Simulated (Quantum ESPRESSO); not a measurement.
# Band-structure run of KRu2P2 (part 1 of 2)

KRu2P2 (I4/mmm, 5 atoms in the cell), computed with Kohn-Sham DFT of a periodic cell, r2SCAN, SG15 PBE 1.2, no spin polarisation (Quantum ESPRESSO 7.5).

The structure derives from a Materials Project entry.

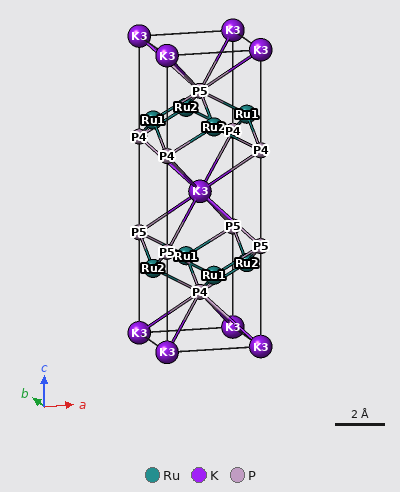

Figure 1. The structure (ball-and-stick view of the cell 2 times as large as that of the calculation, set on its symmetry axes, seen slightly off an axis; atoms are numbered from 1 in the order of the input). An atom can appear more than once, as a periodic image.

**The input**
```
&CONTROL
  calculation = 'scf'
  prefix = 'pwscf'
  outdir = './tmp'
  pseudo_dir = './pseudo'
  tprnfor = .true.
  tstress = .true.
  disk_io = 'low'
/
&SYSTEM
  ibrav = 0
  celldm(1) = 8
  nat = 5
  ntyp = 3
  ecutwfc = 70
  nbnd = 35
  input_dft = 'r2scan'
  occupations = 'smearing'
  smearing = 'fd'
  degauss = 0.00367493
  nosym = .true.
/
&ELECTRONS
  conv_thr = 1d-08
  electron_maxstep = 120
  mixing_beta = 0.5
/
ATOMIC_SPECIES
Ru   101.0700 Ru_ONCV_PBE-1.2.upf
K     39.0983 K_ONCV_PBE-1.2.upf
P     30.9738 P_ONCV_PBE-1.2.upf
CELL_PARAMETERS alat
 -0.4751579146255   0.4751579146255   1.4755872775918
  0.4751579146255  -0.4751579146255   1.4755872775918
  0.4751579146255   0.4751579146255  -1.4755872775918
ATOMIC_POSITIONS crystal
Ru     0.2500000000    0.7500000000    0.5000000000
Ru     0.7500000000    0.2500000000    0.5000000000
K      0.0000000000    0.0000000000    0.0000000000
P      0.6612779600    0.6612779600    0.0000000000
P      0.3387220400    0.3387220400    0.0000000000
K_POINTS automatic
4 4 4 0 0 0
```

**File bands.in**
```
&CONTROL
  calculation = 'bands'
  prefix = 'pwscf'
  outdir = './tmp'
  pseudo_dir = './pseudo'
  disk_io = 'low'
  verbosity = 'high'
/
&SYSTEM
  ibrav = 0
  celldm(1) = 8
  nat = 5
  ntyp = 3
  ecutwfc = 70
  nbnd = 35
  input_dft = 'r2scan'
  occupations = 'smearing'
  smearing = 'fd'
  degauss = 0.00367493
  nosym = .true.
/
&ELECTRONS
  conv_thr = 1d-08
  electron_maxstep = 120
  mixing_beta = 0.5
  diago_full_acc = .true.
  startingwfc = 'random'
/
ATOMIC_SPECIES
Ru   101.0700 Ru_ONCV_PBE-1.2.upf
K     39.0983 K_ONCV_PBE-1.2.upf
P     30.9738 P_ONCV_PBE-1.2.upf
CELL_PARAMETERS alat
 -0.4751579146255   0.4751579146255   1.4755872775918
  0.4751579146255  -0.4751579146255   1.4755872775918
  0.4751579146255   0.4751579146255  -1.4755872775918
ATOMIC_POSITIONS crystal
Ru     0.2500000000    0.7500000000    0.5000000000
Ru     0.7500000000    0.2500000000    0.5000000000
K      0.0000000000    0.0000000000    0.0000000000
P      0.6612779600    0.6612779600    0.0000000000
P      0.3387220400    0.3387220400    0.0000000000
K_POINTS crystal
60
 0.0000000000  0.0000000000  0.0000000000 1
-0.0555555556  0.0555555556  0.0000000000 1
-0.1111111111  0.1111111111  0.0000000000 1
-0.1666666667  0.1666666667  0.0000000000 1
-0.2222222222  0.2222222222  0.0000000000 1
-0.2777777778  0.2777777778  0.0000000000 1
-0.3333333333  0.3333333333  0.0000000000 1
-0.3888888889  0.3888888889  0.0000000000 1
-0.4444444444  0.4444444444  0.0000000000 1
-0.5000000000  0.5000000000  0.0000000000 1
-0.5000000000  0.5000000000 -0.0518461050 1
-0.4626538421  0.4626538421 -0.0891922630 1
-0.4253076842  0.4253076842 -0.1265384209 1
-0.3879615263  0.3879615263 -0.1638845788 1
-0.3506153683  0.3506153683 -0.2012307367 1
-0.3132692104  0.3132692104 -0.2385768946 1
-0.2759230525  0.2759230525 -0.2759230525 1
-0.2365054736  0.2365054736 -0.2365054736 1
-0.1970878947  0.1970878947 -0.1970878947 1
-0.1576703157  0.1576703157 -0.1576703157 1
-0.1182527368  0.1182527368 -0.1182527368 1
-0.0788351579  0.0788351579 -0.0788351579 1
-0.0394175789  0.0394175789 -0.0394175789 1
 0.0000000000  0.0000000000  0.0000000000 1
 0.1250000000  0.1250000000 -0.1250000000 1
 0.2500000000  0.2500000000 -0.2500000000 1
 0.3750000000  0.3750000000 -0.3750000000 1
 0.5000000000  0.5000000000 -0.5000000000 1
 0.4626538421  0.5373461579 -0.5373461579 1
 0.4253076842  0.5746923158 -0.5746923158 1
 0.3879615263  0.6120384737 -0.6120384737 1
 0.3506153683  0.6493846317 -0.6493846317 1
 0.3132692104  0.6867307896 -0.6867307896 1
 0.2759230525  0.7240769475 -0.7240769475 1
 0.1379615263  0.6120384737 -0.6120384737 1
 0.0000000000  0.5000000000 -0.5000000000 1
-0.0357142857  0.5357142857 -0.4642857143 1
-0.0714285714  0.5714285714 -0.4285714286 1
-0.1071428571  0.6071428571 -0.3928571429 1
-0.1428571429  0.6428571429 -0.3571428571 1
-0.1785714286  0.6785714286 -0.3214285714 1
-0.2142857143  0.7142857143 -0.2857142857 1
-0.2500000000  0.7500000000 -0.2500000000 1
-0.0990769475  0.8490769475 -0.3750000000 1
 0.0518461050  0.9481538950 -0.5000000000 1
 0.0891922630  0.9108077370 -0.5000000000 1
 0.1265384209  0.8734615791 -0.5000000000 1
 0.1638845788  0.8361154212 -0.5000000000 1
 0.2012307367  0.7987692633 -0.5000000000 1
 0.2385768946  0.7614231054 -0.5000000000 1
 0.2759230525  0.7240769475 -0.5000000000 1
 0.3132692104  0.6867307896 -0.5000000000 1
 0.3506153683  0.6493846317 -0.5000000000 1
 0.3879615263  0.6120384737 -0.5000000000 1
 0.4253076842  0.5746923158 -0.5000000000 1
 0.4626538421  0.5373461579 -0.5000000000 1
 0.5000000000  0.5000000000 -0.5000000000 1
-0.5000000000  0.5000000000  0.0000000000 1
-0.3750000000  0.6250000000 -0.1250000000 1
-0.2500000000  0.7500000000 -0.2500000000 1
```

Hardware: 4 threads of Arm Neoverse V1, 24 GiB of memory available, shared host.

Run as:
```bash
OMP_NUM_THREADS=1 mpirun -n 4 pw.x -nk 2 -in pw.in > pw.out
OMP_NUM_THREADS=1 mpirun -n 4 pw.x -nk 4 -in bands.in > bands.out
```

**What the program printed**
```
This program is part of the open-source Quantum ESPRESSO suite
     for quantum simulation of materials; please cite
         "P. Giannozzi et al., J. Phys.:Condens. Matter 21 395502 (2009);
         "P. Giannozzi et al., J. Phys.:Condens. Matter 29 465901 (2017);
         "P. Giannozzi et al., J. Chem. Phys. 152 154105 (2020);
          URL
     in publications or presentations arising from this work. More details at

     IMPORTANT: XC functional enforced from input :
     Exchange-correlation= R2SCAN
                           (   0   0   0   0   0 497 498)
     Any further DFT definition will be discarded
     Please, verify this is what you really want

     K-points division:     npool     =       2
     Subspace diagonalization in iterative solution of the eigenvalue problem:
     a serial algorithm will be used

     --------------------
     sticks:   dense  smooth     PW     G-vecs:    dense   smooth      PW
     Min        1413    1413    461                26999    26999    5083
     Max        1414    1414    462                27000    27000    5084
     Sum        2827    2827    923                53999    53999   10167

     Using Slab Decomposition

     bravais-lattice index     =            0
     lattice parameter (alat)  =       8.0000  a.u.
     unit-cell volume          =     682.2928 (a.u.)^3
     number of atoms/cell      =            5
     number of atomic types    =            3
     number of electrons       =        51.00
     number of Kohn-Sham states=           35
     kinetic-energy cutoff     =      70.0000  Ry
     charge density cutoff     =     280.0000  Ry
     scf convergence threshold =      1.0E-08
     mixing beta               =       0.5000
     number of iterations used =            8  plain     mixing
     Exchange-correlation= R2SCAN
                           (   0   0   0   0   0 497 498)

     celldm(1)=   8.000000  celldm(2)=   0.000000  celldm(3)=   0.000000
     celldm(4)=   0.000000  celldm(5)=   0.000000  celldm(6)=   0.000000

     crystal axes: (cart. coord. in units of alat)
               a(1) = (  -0.475158   0.475158   1.475587 )
               a(2) = (   0.475158  -0.475158   1.475587 )
               a(3) = (   0.475158   0.475158  -1.475587 )

     reciprocal axes: (cart. coord. in units 2 pi/alat)
               b(1) = (  0.000000  1.052282  0.338848 )
               b(2) = (  1.052282  0.000000  0.338848 )
               b(3) = (  1.052282  1.052282  0.000000 )

     PseudoPot. # 1 for Ru read from file:
     Ru_ONCV_PBE-1.2.upf
     Pseudo is Norm-conserving, Zval = 16.0
     Generated using ONCVPSP code by D. R. Hamann
     Using radial grid of  602 points,  6 beta functions with:
                l(1) =   0
                l(2) =   0
                l(3) =   1
                l(4) =   1
                l(5) =   2
                l(6) =   2

     PseudoPot. # 2 for K  read from file:
     K_ONCV_PBE-1.2.upf
     Pseudo is Norm-conserving, Zval =  9.0
     Generated using ONCVPSP code by D. R. Hamann
     Using radial grid of  602 points,  6 beta functions with:
                l(1) =   0
                l(2) =   0
                l(3) =   1
                l(4) =   1
                l(5) =   2
                l(6) =   2

     PseudoPot. # 3 for P  read from file:
     P_ONCV_PBE-1.2.upf
     Pseudo is Norm-conserving, Zval =  5.0
     Generated using ONCVPSP code by D. R. Hamann
     Using radial grid of  602 points,  4 beta functions with:
                l(1) =   0
                l(2) =   0
                l(3) =   1
                l(4) =   1

     atomic species   valence    mass     pseudopotential
     Ru               16.00   101.07000     Ru( 1.00)
     K                 9.00    39.09830     K ( 1.00)
     P                 5.00    30.97380     P ( 1.00)

     No symmetry found

   Cartesian axes

     site n.     atom                  positions (alat units)
         1        Ru     tau(   1) = (   0.4751579   0.0000000   0.7377936  )
         2        Ru     tau(   2) = (   0.0000000   0.4751579   0.7377936  )
         3        K      tau(   3) = (   0.0000000   0.0000000   0.0000000  )
         4        P      tau(   4) = (  -0.0000000   0.0000000   1.9515467  )
         5        P      tau(   5) = (  -0.0000000  -0.0000000   0.9996279  )

     number of k points=    36  Fermi-Dirac smearing, width (Ry)=  0.0037
                       cart. coord. in units 2pi/alat
        k(    1) = (   0.0000000   0.0000000   0.0000000), wk =   0.0312500
        k(    2) = (   0.2630704   0.2630704   0.0000000), wk =   0.0625000
        k(    3) = (  -0.5261409  -0.5261409   0.0000000), wk =   0.0312500
        k(    4) = (   0.2630704   0.0000000   0.0847120), wk =   0.0625000
        k(    5) = (   0.5261409   0.2630704   0.0847120), wk =   0.0625000
        k(    6) = (  -0.2630704  -0.5261409   0.0847120), wk =   0.0625000
        k(    7) = (   0.0000000  -0.2630704   0.0847120), wk =   0.0625000
        k(    8) = (  -0.5261409  -0.0000000  -0.1694241), wk =   0.0312500
        k(    9) = (  -0.2630704   0.2630704  -0.1694241), wk =   0.0625000
        k(   10) = (  -1.0522817  -0.5261409  -0.1694241), wk =   0.0312500
        k(   11) = (   0.0000000   0.2630704   0.0847120), wk =   0.0625000
        k(   12) = (   0.2630704   0.5261409   0.0847120), wk =   0.0625000
        k(   13) = (  -0.5261409  -0.2630704   0.0847120), wk =   0.0625000
        k(   14) = (  -0.2630704   0.0000000   0.0847120), wk =   0.0625000
        k(   15) = (   0.2630704   0.2630704   0.1694241), wk =   0.0625000
        k(   16) = (   0.5261409   0.5261409   0.1694241), wk =   0.0625000
        k(   17) = (  -0.2630704  -0.2630704   0.1694241), wk =   0.0625000
        k(   18) = (   0.0000000   0.0000000   0.1694241), wk =   0.0625000
        k(   19) = (  -0.5261409   0.2630704  -0.0847120), wk =   0.0625000
        k(   20) = (  -0.2630704   0.5261409  -0.0847120), wk =   0.0625000
        k(   21) = (  -1.0522817  -0.2630704  -0.0847120), wk =   0.0625000
        k(   22) = (  -0.7892113   0.0000000  -0.0847120), wk =   0.0625000
        k(   23) = (  -0.2630704   0.2630704   0.0000000), wk =   0.0625000
        k(   24) = (   0.0000000   0.5261409   0.0000000), wk =   0.0625000
        k(   25) = (  -0.7892113  -0.2630704   0.0000000), wk =   0.0625000
        k(   26) = (  -0.5261409   0.0000000   0.0000000), wk =   0.0625000
        k(   27) = (  -0.0000000  -0.5261409  -0.1694241), wk =   0.0312500
        k(   28) = (   0.2630704  -0.2630704  -0.1694241), wk =   0.0625000
        k(   29) = (  -0.5261409  -1.0522817  -0.1694241), wk =   0.0312500
        k(   30) = (   0.2630704  -0.5261409  -0.0847120), wk =   0.0625000
        k(   31) = (   0.5261409  -0.2630704  -0.0847120), wk =   0.0625000
        k(   32) = (  -0.2630704  -1.0522817  -0.0847120), wk =   0.0625000
        k(   33) = (   0.0000000  -0.7892113  -0.0847120), wk =   0.0625000
        k(   34) = (  -0.5261409  -0.5261409  -0.3388481), wk =   0.0312500
        k(   35) = (  -0.2630704  -0.2630704  -0.3388481), wk =   0.0625000
        k(   36) = (  -1.0522817  -1.0522817  -0.3388481), wk =   0.0312500

     Dense  grid:    53999 G-vectors     FFT dimensions: (  72,  72,  72)

     WARNING: libxc functional with ID  497 depends
      on external parameters: check the user_guide of
      QE if you need to modify them or to check their
      default values.

     WARNING: libxc functional with ID  498 depends
      on external parameters: check the user_guide of
      QE if you need to modify them or to check their
      default values.

     Initial potential from superposition of free atoms

     starting charge      50.5681, renormalised to      51.0000
     Starting wfcs are random

     Self-consistent Calculation

     iteration #  1     ecut=    70.00 Ry     beta= 0.50
     Davidson diagonalization with overlap
     ethr =  1.00E-02,  avg # of iterations =  9.9

     total energy              =    -460.66350563 Ry
     estimated scf accuracy    <      18.83835461 Ry

     iteration #  2     ecut=    70.00 Ry     beta= 0.50
     Davidson diagonalization with overlap
     ethr =  1.00E-02,  avg # of iterations =  1.0

     total energy              =    -460.73328775 Ry
     estimated scf accuracy    <       5.31937835 Ry

     iteration #  3     ecut=    70.00 Ry     beta= 0.50
     Davidson diagonalization with overlap
     ethr =  1.00E-02,  avg # of iterations =  1.0

     total energy              =    -460.63933388 Ry
     estimated scf accuracy    <       2.87711516 Ry

     iteration #  4     ecut=    70.00 Ry     beta= 0.50
     Davidson diagonalization with overlap
     ethr =  5.64E-03,  avg # of iterations =  1.0

     total energy              =    -460.80547348 Ry
     estimated scf accuracy    <       0.06310806 Ry

     iteration #  5     ecut=    70.00 Ry     beta= 0.50
     Davidson diagonalization with overlap
     ethr =  1.24E-04,  avg # of iterations =  6.8

     total energy              =    -460.81327055 Ry
     estimated scf accuracy    <       0.00365202 Ry

     iteration #  6     ecut=    70.00 Ry     beta= 0.50
     Davidson diagonalization with overlap
     ethr =  7.16E-06,  avg # of iterations =  6.8

     total energy              =    -460.81331827 Ry
     estimated scf accuracy    <       0.00901021 Ry

     iteration #  7     ecut=    70.00 Ry     beta= 0.50
     Davidson diagonalization with overlap
     ethr =  7.16E-06,  avg # of iterations =  1.0

     total energy              =    -460.81366489 Ry
     estimated scf accuracy    <       0.00013713 Ry

     iteration #  8     ecut=    70.00 Ry     beta= 0.50
     Davidson diagonalization with overlap
     ethr =  2.69E-07,  avg # of iterations =  2.5

     total energy              =    -460.81367525 Ry
     estimated scf accuracy    <       0.00001571 Ry

     iteration #  9     ecut=    70.00 Ry     beta= 0.50
     Davidson diagonalization with overlap
     ethr =  3.08E-08,  avg # of iterations =  2.1

     total energy              =    -460.81367729 Ry
     estimated scf accuracy    <       0.00001560 Ry

     iteration # 10     ecut=    70.00 Ry     beta= 0.50
     Davidson diagonalization with overlap
     ethr =  3.06E-08,  avg # of iterations =  1.0

     total energy              =    -460.81367742 Ry
     estimated scf accuracy    <       0.00000454 Ry

     iteration # 11     ecut=    70.00 Ry     beta= 0.50
     Davidson diagonalization with overlap
     ethr =  8.91E-09,  avg # of iterations =  1.0

     total energy              =    -460.81367767 Ry
     estimated scf accuracy    <       0.00000004 Ry

     iteration # 12     ecut=    70.00 Ry     beta= 0.50
     Davidson diagonalization with overlap
     ethr =  7.78E-11,  avg # of iterations =  4.4

     total energy              =    -460.81367769 Ry
     estimated scf accuracy    <       0.00000002 Ry

     iteration # 13     ecut=    70.00 Ry     beta= 0.50
     Davidson diagonalization with overlap
     ethr =  3.76E-11,  avg # of iterations =  1.0

     End of self-consistent calculation

          k = 0.0000 0.0000 0.0000 (  6799 PWs)   bands (ev):

   -64.6297 -64.5644 -33.8273 -33.8273 -33.5020 -33.5020 -33.4491 -33.3648
   -21.5269  -4.1373  -4.0788  -4.0788  -2.1748  -0.9356   4.9092   5.3874
     5.3874   5.4602   5.9875   7.1902   7.1902   9.5579  10.1538  10.5069
    11.1020  11.1020  12.1259  13.8048  14.5522  14.7033  14.7033  14.7217
    17.2042  17.2167  17.3471

          k = 0.2631 0.2631 0.0000 (  6752 PWs)   bands (ev):

   -64.6132 -64.5805 -33.8551 -33.6945 -33.6484 -33.4840 -33.4269 -33.3847
   -21.5168  -4.1829  -4.1524  -4.0945  -1.3571  -0.6964   4.4675   5.7095
     5.8500   6.0397   6.1119   7.0224   7.4186   8.8629   9.1253   9.5149
     9.6765  10.0029  12.4314  12.5157  13.1042  13.4467  15.4749  16.8005
    17.2426  17.3520  17.9493

          k =-0.5261-0.5261 0.0000 (  6766 PWs)   bands (ev):

   -64.5966 -64.5966 -33.8825 -33.8825 -33.4657 -33.4657 -33.4048 -33.4048
   -21.5068  -4.2289  -4.2253  -4.0632  -0.5765  -0.4713   4.1995   4.2297
     6.3960   6.3998   7.6223   7.8296   8.0542   8.0716   8.1973   9.3331
     9.7554   9.7570  10.3413  10.3695  12.3859  12.4167  16.6422  17.1246
    17.3888  17.8315  18.2483

          k = 0.2631 0.0000 0.0847 (  6738 PWs)   bands (ev):
```

Cost: the r2SCAN band structure behind this (5 atoms in its input) took 22 min of wall time on 4 MPI ranks of Arm Neoverse V1. The machine was shared with other jobs.
